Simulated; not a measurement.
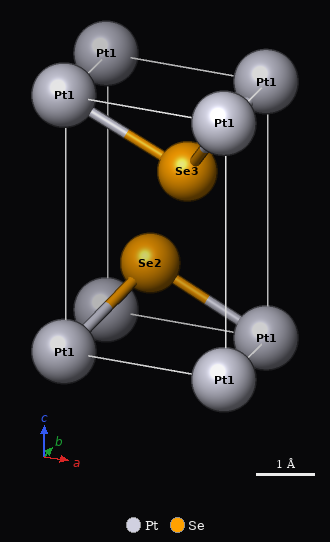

Figure 1. The input geometry (ball-and-stick view of the cell of the calculation, seen slightly off an axis; atoms are numbered from 1 in the order of the input).

**Single-point calculation, with input and output: PtSe2**

- system: PtSe2 (3 atoms in the cell)
- method: DFT LDA+D3(BJ), scalar-relativistic, plane waves, PAW, PAW set soft_1, no spin polarisation

The structure derives from an entry of the Crystallography Open Database. Figures and captions count atoms from 1; the log counts them from 0 in places.

Input:
```yaml
crystal:
  lattice:
    - [3.7150659741, 0.0, 0.0]
    - [-1.8575329871, 3.2173415103, 0.0]
    - [0.0, 0.0, 4.5588344719]
  atoms:
    - { symbol: Pt, position: [-0.0107437618, 0.0, 0.0] }
    - { symbol: Se, position: [0.3510016636, 0.6754627487, 0.274978214] }
    - { symbol: Se, position: [0.6755389149, 0.3245372513, 0.725021786] }
basis:
  ecutwfc: 420
kpoints:
  mp_grid: { grid: [12, 12, 10] }
hamiltonian:
  xc: lda
  pseudopotentials: { kind: paw, paw: { folder: soft_1 } }
  dispersion: d3bj
scf:
  occupations: { method: gaussian, width: 0.15 }
output:
  forces: true
  stress: true
  eigenvalues: true
  write_density: true
  write_potential: true
  elf: true
  volumetric_format: npy
```

Run on 1 thread of Arm Neoverse V1, 24 GiB of memory available, shared host.

Launch command:
```bash
dft run input.yaml --threads 1 --pin off --max-ram 2048MiB --backend cpu --events-out ev --progress --plain --runs-dir out
```

What the program printed:
```
Warning: [file] the record states the generating functional pbe (its physics header spells it `PBE`), which answers neither for hamiltonian.xc's functional nor for the lda family's — results may be inconsistent (PPs are generated against a specific XC)
Warning: [file] the record states the generating functional pbe (its physics header spells it `PBE`), which answers neither for hamiltonian.xc's functional nor for the lda family's — results may be inconsistent (PPs are generated against a specific XC)
Warning: the engine holds no damping parameters fitted to this dispersion correction and functional, so the run takes those fitted to pbe (hamiltonian.dispersion, under Limitations)
Engine: dft, aarch64-unknown-linux-gnu
Pseudopotentials: kind: paw
Pseudopotential: Pt, paw, valence charge 18, recommended cutoff 420 eV (normal), [file]
Pseudopotential: Se, paw, valence charge 16, recommended cutoff 420 eV (normal), [file]
Functional definition: SPW92
  exchange = slater_x
  correlation = pw_c
Crystal: 3 atoms, lattice volume = 54.490 Å³
Basis set: ecut = 420 eV, 1059 PW (Γ)
Bands: 30, of which v1, the nominal top of the filled ones, is band 25 counted from 1 (24 counted from 0)
Symmetry: 2 space group operations
Space group: C2 (ITA 5), of the structure as read, at distance tolerance 3.8e-5 Å
k-points: 398 of 1440 (time reversal used)
Non-local potential: Pt, projectors of the file, l = 0: 3, l = 1: 2, l = 2: 2, l = 3: 1
Non-local potential: Se, projectors of the file, l = 0: 2, l = 1: 2, l = 2: 3, l = 3: 1
PAW form: soft (Blöchl's): semilocal exchange-correlation on the pseudo side does not see the compensation charge
PAW frozen core: Pt, regenerated for the run's functional, and the local potential with it (the file was generated under x = pbe(κ = 0.804, μ = 0.2195149727645171), c = pbe(β = 0.06672455060314922))
PAW frozen core: Se, regenerated for the run's functional, and the local potential with it (the file was generated under x = pbe(κ = 0.804, μ = 0.2195149727645171), c = pbe(β = 0.06672455060314922))
PAW one-centre angular grid: Pt, 590 points (default); XC on 64 Gauss nodes
PAW one-centre angular grid: Se, 590 points (default); XC on 64 Gauss nodes
Initial density: superposition of atomic densities (chi_scale 0.1, normalization cell, long waves kept (reshape's long-wave potential 0.00 eV rms))
Initial wavefunctions: pseudopotential atomic-orbital guess
Functional: x = slater, c = lda
SCF iter   1: F=—  HF=-23015.787649 eV  |F-HF|=—  |Δ(HF+E_count)|=         —  Δρ=5.12e-2  dr2=6.97e-1  ethr=3.10e-3  ⟨swp⟩=5.0  Hψ=43697  notcnv=0
preconditioner: auto → Kerker (q_TF=auto, 2.689 Å⁻¹)  [metal: Δε(μ)=0.024 eV  Ē_g=10.491 eV  σ=0.150 eV  W_gap=0.09  n_scr=20 (ndim 8)  ℏωp=23.6 eV  f_vac=0.001  D(μ)=0.61/eV (n_scr^D=2)]
SCF iter   2: F=—  HF=-23015.627391 eV  |F-HF|=—  |Δ(HF+E_count)|=   1.60e-1  Δρ=2.50e-2  dr2=1.93e-1  ethr=1.39e-3  ⟨swp⟩=2.0  Hψ=16827  notcnv=0  defer=222
SCF iter   3: F=—  HF=-23015.578461 eV  |F-HF|=—  |Δ(HF+E_count)|=   4.89e-2  Δρ=8.44e-3  dr2=3.44e-2  ethr=3.86e-4  ⟨swp⟩=2.0  Hψ=13488  notcnv=0  defer=222
SCF iter   4: F=—  HF=-23015.569369 eV  |F-HF|=—  |Δ(HF+E_count)|=   9.09e-3  Δρ=1.39e-3  dr2=2.33e-3  ethr=6.88e-5  ⟨swp⟩=3.0  Hψ=21838  notcnv=0  defer=222
SCF iter   5: F=—  HF=-23015.568697 eV  |F-HF|=—  |Δ(HF+E_count)|=   6.72e-4  Δρ=8.05e-4  dr2=5.89e-4  ethr=4.66e-6  ⟨swp⟩=2.0  Hψ=20066  notcnv=0  defer=222
SCF iter   6: F=—  HF=-23015.568503 eV  |F-HF|=—  |Δ(HF+E_count)|=   1.94e-4  Δρ=2.38e-4  dr2=5.91e-5  ethr=1.18e-6  ⟨swp⟩=2.0  Hψ=20053  notcnv=0  defer=222
SCF iter   7: F=—  HF=-23015.568489 eV  |F-HF|=—  |Δ(HF+E_count)|=   1.33e-5  Δρ=4.64e-5  dr2=1.90e-6  ethr=1.18e-7  ⟨swp⟩=2.0  Hψ=15532  notcnv=0  defer=222
SCF iter   8: F=—  HF=-23015.568489 eV  |F-HF|=—  |Δ(HF+E_count)|=   3.32e-7  Δρ=1.92e-5  dr2=3.28e-7  ethr=3.80e-9  ⟨swp⟩=2.0  Hψ=20599  notcnv=0  defer=222
SCF iter   9: F=-23015.568489 eV  HF=-23015.568489 eV  |F-HF|=4.14e-9  |Δ(HF+E_count)|=   6.97e-8  Δρ=6.77e-6  dr2=2.16e-8  ethr=2.00e-10  ⟨swp⟩=11.2  Hψ=86342  notcnv=0
SCF 1 converged in 9 iterations: F = -23015.568489 eV  dr2 = 2.16e-8
  greatest PAW one-centre occupation: 1.000 electrons in one spin orbital (limit 2), on the Se atom at site 2 (counted from 0), in its partial waves of l = 2
```

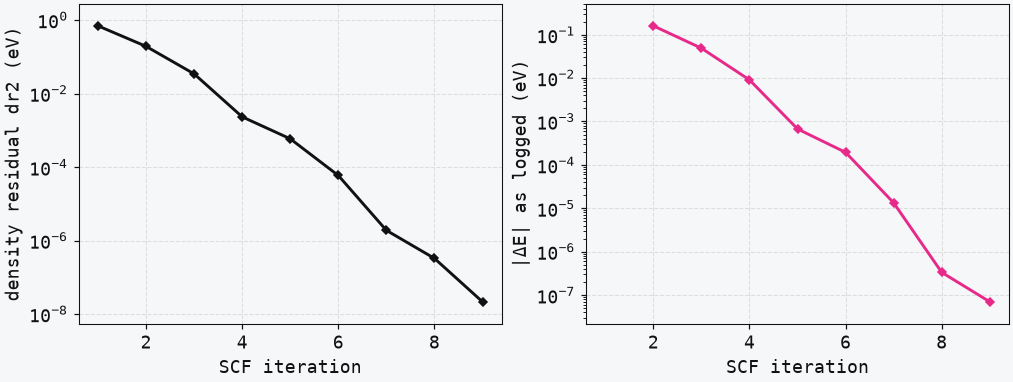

Figure 2. Convergence of the self-consistent field: density residual dr2 and size of the energy change against the SCF iteration. The residual falls at every step.

```
SCF converged after 9 iterations
Free energy (F): -23015.568489 eV
Harris-Foulkes:  -23015.568489 eV  (|F-HF|=4.14e-9)
Internal energy: -23015.559887 eV  (E = F + TS)
E sigma→0 (E₀):  -23015.564188 eV
Entropy (-TS):   -0.008601 eV (-2.867 meV/atom)
Fermi energy:    14.708008 eV
--- Per-component energies (eV) ---
  E_band       = -897.230473
  E_kinetic    = 823.719189
  E_local      = -6518.415617  (includes V_loc(G=0)·N_el)
  E_nonlocal   = -488.300956
  E_hartree    = 3228.074195
  E_xc         = -403.147716
  E_vxc        = -455.626701  (∫ρ·V_xc dr)
  E_paw        = -13299.577113  (= ΣΔE_a)
  E_vpaw       = -714.751619  (= ΣTr[D̂ρ^β])
  E_aug_tail   = 0.000353  (compensation charges beyond the density's cutoff)
  E_ewald      = -6361.203496
  E_disp       = -1.607354  (pairwise vdW)
  E_core_change = 4.898628  (= ΣΔE_core)
  E_smearing   = -0.008601  (= −TS)
  E_closure    = 0.000000  (closes the sum)
  Σ components = -23015.568489   (vs F -23015.568489, Δ=0.00e0)
--- Forces (eV/Å), atoms counted from 1 ---
  atom   1  Pt     1.55377571     0.00000000    -0.00000000
  atom   2  Se    -0.77688229    -0.27110603     0.08135742
  atom   3  Se    -0.77688229     0.27110603    -0.08135742
  max |Σ_I F_I| component: 1.11e-5 eV/Å
--- Stress (GPa, compression-positive) ---
        1.603985       0.000000       0.000000
        0.000000      -0.049409      -1.647298
        0.000000      -1.647298       0.763429
  P = ⅓ Tr σ = 0.7727 GPa (7.727 kbar)
--- Band table (eV; the first three rows and the last of 398) ---
  k-point 0: bands = ["-84.9522", "-39.0621", "-39.0302", "-38.9425", "-34.1116", "-34.1069", "-34.1050", "-34.1038", "-34.0938", "-34.0927", "-34.0849", "-34.0829", "-34.0825", "-34.0800", "-1.6847", "2.1511", "7.0469", "8.0286", "8.0597", "10.6429", "10.6553", "12.1245", "13.6415", "13.8408", "15.4202", "15.4378", "15.9209", "17.7417", "19.1139", "21.8195"]
  k-point 1: bands = ["-84.9522", "-39.0621", "-39.0302", "-38.9426", "-34.1114", "-34.1068", "-34.1050", "-34.1038", "-34.0939", "-34.0925", "-34.0849", "-34.0830", "-34.0825", "-34.0802", "-1.6249", "1.9687", "7.2578", "8.0465", "8.0758", "10.6307", "10.6433", "12.1189", "13.5365", "13.6763", "15.2775", "15.6519", "15.8929", "17.8287", "19.4734", "21.8007"]
  k-point 2: bands = ["-84.9522", "-39.0621", "-39.0302", "-38.9426", "-34.1108", "-34.1066", "-34.1052", "-34.1039", "-34.0941", "-34.0922", "-34.0849", "-34.0832", "-34.0823", "-34.0808", "-1.4469", "1.5089", "7.7648", "8.1150", "8.1334", "10.6012", "10.6135", "12.0953", "13.3001", "13.3426", "14.6068", "16.1236", "16.2096", "18.1916", "20.1968", "21.7252"]
  k-point 397: bands = ["-84.9520", "-39.0704", "-39.0346", "-38.9425", "-34.1096", "-34.1069", "-34.1051", "-34.1041", "-34.0931", "-34.0924", "-34.0846", "-34.0845", "-34.0823", "-34.0812", "0.4281", "0.8414", "7.3288", "7.5649", "9.2642", "9.3280", "10.2955", "11.1895", "11.3785", "11.8179", "12.5041", "16.7356", "17.1779", "20.8173", "20.8848", "23.1109"]
```

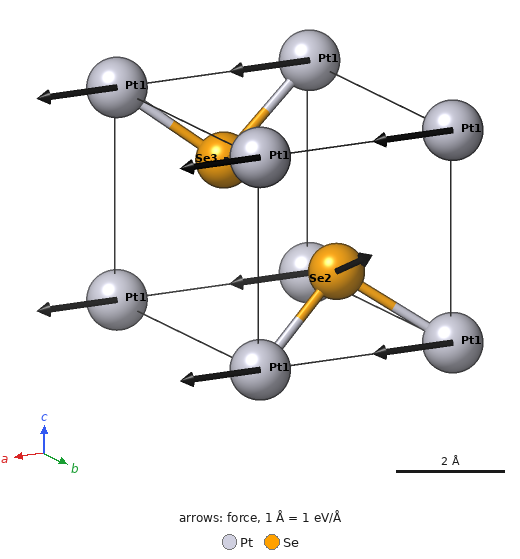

Figure 3. Forces on the atoms as black arrows (ball-and-stick view of the cell of the calculation, seen at an oblique angle; atoms are numbered from 1 in the order of the input). The largest act on Pt1 (1.55 eV/Å); Se2, Se3 (0.83 eV/Å). The geometry is not a stationary point of this energy.

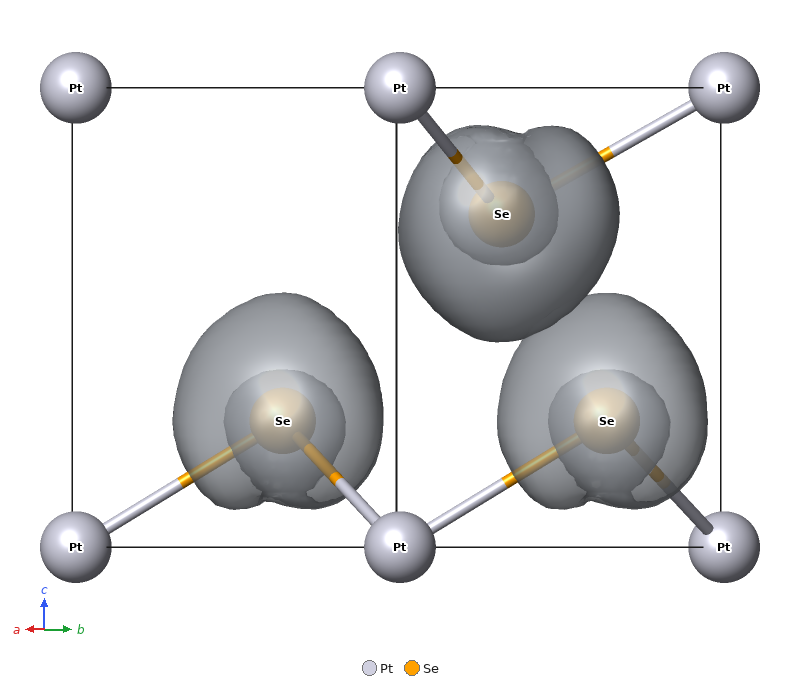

Figure 4. Isosurface of the electron localisation function at 0.65 (grey), seen along [110]. Core shells and regions of very low density are left out. Sticks mark near contacts. The outline is the cell set on symmetry axes. Profiles from the grid: Pt–Se (2.41 Å): the ELF is about 0.45 at the midpoint. Pt–Se (2.51 Å): the ELF is about 0.45 at the midpoint. The fields are those of the smooth PAW valence density.

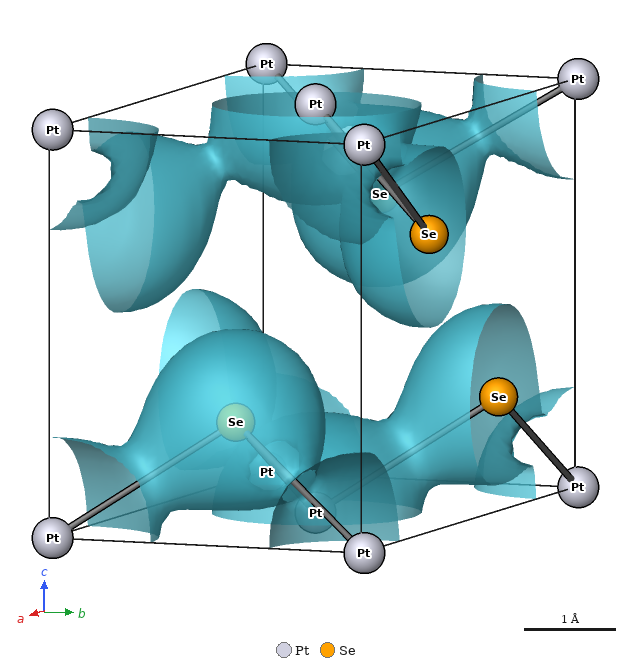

Figure 5. Isosurface of the valence charge density (pseudo) at 0.5 e/Å³ (cyan), seen slightly off an axis. Sticks mark near contacts. The outline is the cell set on symmetry axes. At this value the density is joined into sheets; it holds about 85 % of the electrons treated as valence (semicore included). On the grid the lowest density along these lines, outside the cores, is 0.69 e/Å³ (Pt–Se, 2.41 Å) and 0.57 e/Å³ (Pt–Se, 2.51 Å).

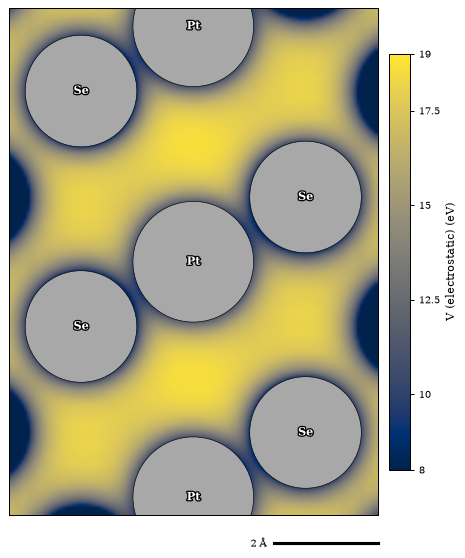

Figure 6. Electrostatic potential (local pseudopotential plus Hartree) felt by an electron on the (010) plane of the conventional cell. Grey discs, where drawn, cover atomic cores. The section cuts through Pt and Se sites. Outside the cores the potential energy rises away from the atoms and is highest about 2.3 Å from the nearest atoms; outside the discs it spans about 11 eV, and its zero is arbitrary.

Results in brief:

```json
{"quantity": "outcome", "value": "converged"}
{"quantity": "space group (tolerance 0.01 Å)", "value": "C2 (5)"}
{"quantity": "electrons treated", "value": "50"}
{"quantity": "free energy", "value": "−23015.5685 eV"}
{"quantity": "Fermi energy", "value": "14.708 eV"}
{"quantity": "gap on the k-point mesh", "value": "none (metallic)"}
{"quantity": "pressure", "value": "0.77 GPa"}
{"quantity": "largest force (length of the vector)", "value": "1.554 eV/Å"}
{"quantity": "wall time", "value": "89 s"}
{"quantity": "peak memory", "value": "0.67 GiB"}
```

Notes:

Notes on the run: the PAW datasets were made with another functional; the dispersion correction has no parameters fitted for this combination and takes those fitted for PBE. Spin–orbit coupling is left out, which matters for Pt.
